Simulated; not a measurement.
**CsCaH3 (Pm-3m): relaxations under a series of pressures in Python**

The task is relaxations under a series of pressures, for CsCaH3 (Pm-3m).

Program: an electronic-structure code, driven from Python. Level of theory: DFT PBEsol, plane waves, PAW. These are calculated values, not measurements.

## 1. Starting point

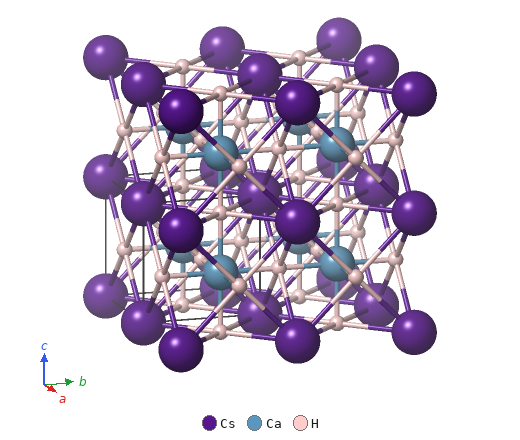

The starting structure, viewed slightly off an axis; caesium purple, calcium blue, hydrogen pink. 2×2×2 cells are drawn. Atoms on cell faces are repeated.

No structure file is read: the coordinates are typed or built in the script.

## 2. The code

compress_cscah3.py

```python
"""Volume and enthalpy of CsCaH3 against pressure."""

import dft as az
import numpy as np
import pandas as pd
from pymatgen.core import Lattice, Structure
from pymatgen.io.ase import AseAtomsAdaptor

def edges_and_angles(cell):
    cell = np.asarray(cell)
    a, b, c = np.linalg.norm(cell, axis=1)
    cosines = cell[1] @ cell[2] / (b * c), cell[0] @ cell[2] / (a * c), cell[0] @ cell[1] / (a * b)
    return (a, b, c, *np.degrees(np.arccos(cosines)))

pmg_structure = Structure(
    Lattice([[4.621186, 0.0, 0.0], [0.0, 4.621186, 0.0], [0.0, 0.0, 4.621186]]),
    ["Cs", "Ca", "H", "H", "H"],
    [
        [0.0, 0.0, 0.0],
        [0.5, 0.5, 0.5],
        [0.5, 0.0, 0.5],
        [0.0, 0.5, 0.5],
        [0.5, 0.5, 0.0],
    ],
)
xtal = az.Crystal.from_ase(AseAtomsAdaptor.get_atoms(pmg_structure))

setup = xtal.calculation()
setup = setup.functional("PBEsol")
setup = setup.kpoints(4, 4, 4, center="gamma")
setup = setup.occupations("cold", width=0.02)
setup = setup.pseudopotentials("paw")
setup = setup.basis(550)

# H = F + PV, with 1 GPa A^3 = 1/160.21766 eV
rows = []
for pressure in [-2, 0, 2, 5, 10]:
    done = setup.relax(cell=True, pressure=pressure, force_tolerance=0.02).run(threads=1)
    cell = done.lattice.cell_ang
    n_atoms = len(done.lattice.sites)
    volume = abs(np.linalg.det(cell)) / n_atoms
    enthalpy = done.report["free_energy_ev"] / n_atoms + pressure * volume / 160.21766
    rows.append((pressure, volume, enthalpy, *edges_and_angles(cell)))
    print(f"{pressure} GPa done: {volume:.4f} A^3/atom")

table = pd.DataFrame(rows, columns=["P_GPa", "V_A3_atom", "H_eV_atom", "a", "b", "c", "alpha", "beta", "gamma"])
print(table.round(4).to_string(index=False))
p, v = np.array([row[0] for row in rows], float), np.array([row[1] for row in rows])
print("mean bulk modulus between rows (GPa):", np.round(-np.diff(p) / np.diff(np.log(v)), 1))
```

## 3. The calls as engine input

The engine receives this input (first run):

```yaml
crystal:
  lattice:
    - [4.621186, 0.0, 0.0]
    - [0.0, 4.621186, 0.0]
    - [0.0, 0.0, 4.621186]
  atoms:
    - { symbol: Cs, position: [0.0, 0.0, 0.0] }
    - { symbol: Ca, position: [0.5, 0.5, 0.5] }
    - { symbol: H, position: [0.5, 0.0, 0.5] }
    - { symbol: H, position: [0.0, 0.5, 0.5] }
    - { symbol: H, position: [0.5, 0.5, 0.0] }
basis:
  ecutwfc: 550.0
kpoints:
  mp_grid:
    grid: [4, 4, 4]
    shift: [0.0, 0.0, 0.0]
hamiltonian:
  xc: pbesol
  pseudopotentials:
    kind: paw
scf:
  occupations:
    method: cold
    width: 0.02
relax:
  f_tol: 0.02
  cell:
    p_target: -2.0
```

## 4. Launch

Launch:

```
python compress_cscah3.py
```

Log:

```text
-2 GPa done: 20.5665 A^3/atom
0 GPa done: 18.7171 A^3/atom
2 GPa done: 17.4767 A^3/atom
5 GPa done: 16.1322 A^3/atom
10 GPa done: 14.5907 A^3/atom
 P_GPa  V_A3_atom  H_eV_atom      a      b      c  alpha  beta  gamma
    -2    20.5665 -1485.9527 4.6850 4.6850 4.6850   90.0  90.0   90.0
     0    18.7171 -1485.7083 4.5401 4.5401 4.5401   90.0  90.0   90.0
     2    17.4767 -1485.4828 4.4375 4.4375 4.4375   90.0  90.0   90.0
     5    16.1322 -1485.1691 4.3207 4.3207 4.3207   90.0  90.0   90.0
    10    14.5907 -1484.6916 4.1785 4.1785 4.1785   90.0  90.0   90.0
mean bulk modulus between rows (GPa): [21.2 29.2 37.5 49.8]
```

Wall time 45 s (1 thread of Intel Xeon Platinum 8259CL at 2.50GHz (Skylake/Cascade Lake), shared host); peak memory 0.57 GiB.

## 5. Run by run

The 5 runs, in the order started:

```csv
run,pressure asked (GPa),energy from run 2 (meV/atom),final volume (Å³/atom),pressure (GPa),SCF cycles in all,CPU time (s)
1,-2,12.29,20.57,-1.99,20,8
2,0,0.00,18.72,0.01,19,8.2
3,2,7.30,17.48,1.98,19,6.9
4,5,35.69,16.13,4.96,26,8.9
5,10,105.97,14.59,10.00,30,9.8
```

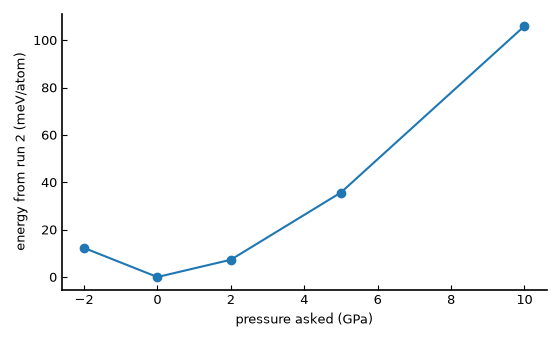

Energy against pressure asked; lines join the points.

## 6. The relaxation of run 1, step by step

The steps of the relaxation:

```
step  energy from step 1 (eV/cell)  largest force component (eV/Å)  pressure (GPa)  volume (Å³)
   1                        0.0000                          0.0000           -1.20        98.69
   2                        0.0287                          0.0000           -1.80       101.74
   3                        0.0417                          0.0000           -1.99       102.83
   4                        0.0416                          0.0000           -1.99       102.83
```

Step 1 is the start. Step 4 repeats the geometry before it on a plane-wave basis chosen anew for that cell, so its energy need not be comparable with the rows above.

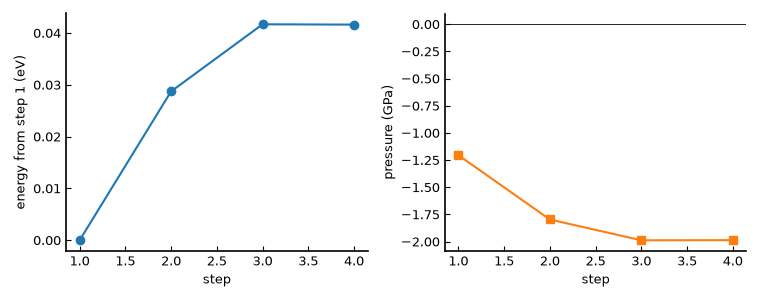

Energy and pressure along the relaxation.

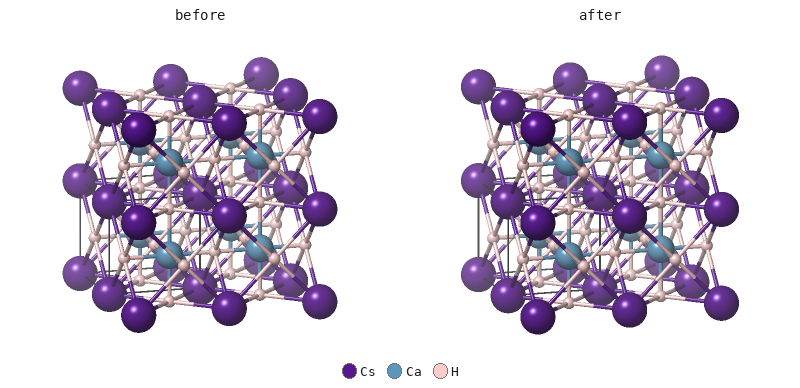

The structure before (left) and after (right) the relaxation, drawn at the same scale. The change is too small to see at this scale.

«Before» is this run's own start.

|  | before | after | change |
| --- | --- | --- | --- |
| a (Å) | 4.621 | 4.685 | +1.4 % |
| b (Å) | 4.621 | 4.685 | +1.4 % |
| c (Å) | 4.621 | 4.685 | +1.4 % |
| volume (Å³/atom) | 19.74 | 20.57 | +4.2 % |
| shortest distance (Å) | 2.311 | 2.343 | +1.4 % |
| space group (0.01 Å) | Pm-3m | Pm-3m | same |

The run keeps the 48 symmetry operations of the start, so it could not have lowered the symmetry.

Under a set pressure the enthalpy E + pV is minimised, so E itself may rise.

## 7. The relaxation of run 5, step by step

The steps of the relaxation:

```
step  energy from step 1 (eV/cell)  largest force component (eV/Å)  pressure (GPa)  volume (Å³)
   1                        0.0000                          0.0000           -1.20        98.69
   2                        0.0538                          0.0000            2.94        84.95
   3                        0.5358                          0.0000           10.33        72.54
   4                        0.5056                          0.0000            9.94        73.02
   5                        0.5098                          0.0000           10.00        72.95
   6                        0.5100                          0.0000           10.00        72.95
```

Step 1 is the start. Step 6 repeats the geometry before it on a plane-wave basis chosen anew for that cell, so its energy need not be comparable with the rows above.

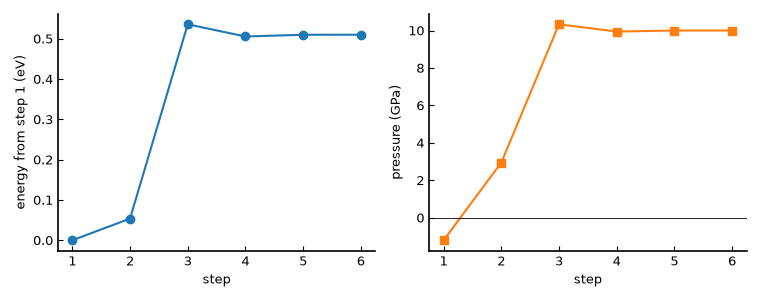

Energy and pressure along the relaxation.

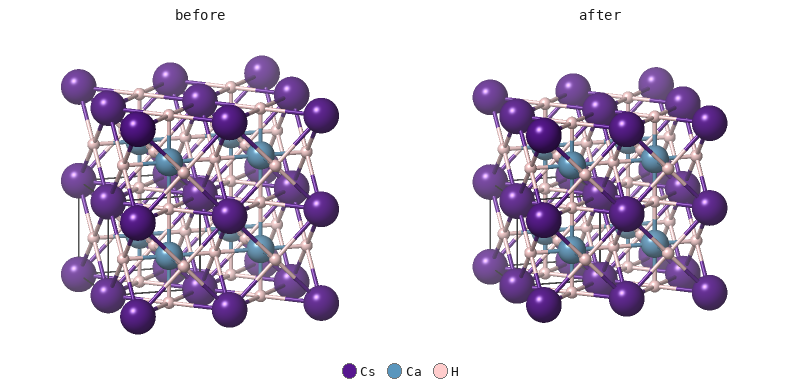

Before and after, at one scale.

«Before» is this run's own start.

|  | before | after | change |
| --- | --- | --- | --- |
| a (Å) | 4.621 | 4.178 | -9.6 % |
| b (Å) | 4.621 | 4.178 | -9.6 % |
| c (Å) | 4.621 | 4.178 | -9.6 % |
| volume (Å³/atom) | 19.74 | 14.59 | -26.1 % |
| shortest distance (Å) | 2.311 | 2.089 | -9.6 % |
| space group (0.01 Å) | Pm-3m | Pm-3m | same |

The run keeps the 48 symmetry operations of the start, so it could not have lowered the symmetry.

Under a set pressure the enthalpy E + pV is minimised, so E itself may rise.

## 8. Summary of results

| quantity | value |
| --- | --- |
| bulk modulus between neighbouring pressures | 21.2 to 49.8 GPa |
| runs compared | 5 |
| range of energy | 105.97 meV/atom |

The crystal stiffens as it is compressed. The volume falls from 20.57 Å³ an atom at -2 GPa to 14.59 at 10 GPa, by 29.1 %. Between -2 and 0 GPa, -V dP/dV is about 21 GPa, a mean over that step. In run 1, over 2 moves the cell grew by 4.2 % in volume under the -2 GPa asked, and the space group stayed Pm-3m. In run 5, over 4 moves the cell shrank by 26.1 % in volume under the 10 GPa asked, and the space group stayed Pm-3m. At a fixed pressure a relaxation lowers the enthalpy F + PV, while F alone can rise. This cell is a computed structure, which may not be the phase found in nature. Symmetry holds the cell in this phase, so another phase that may be stable under pressure is not reached.
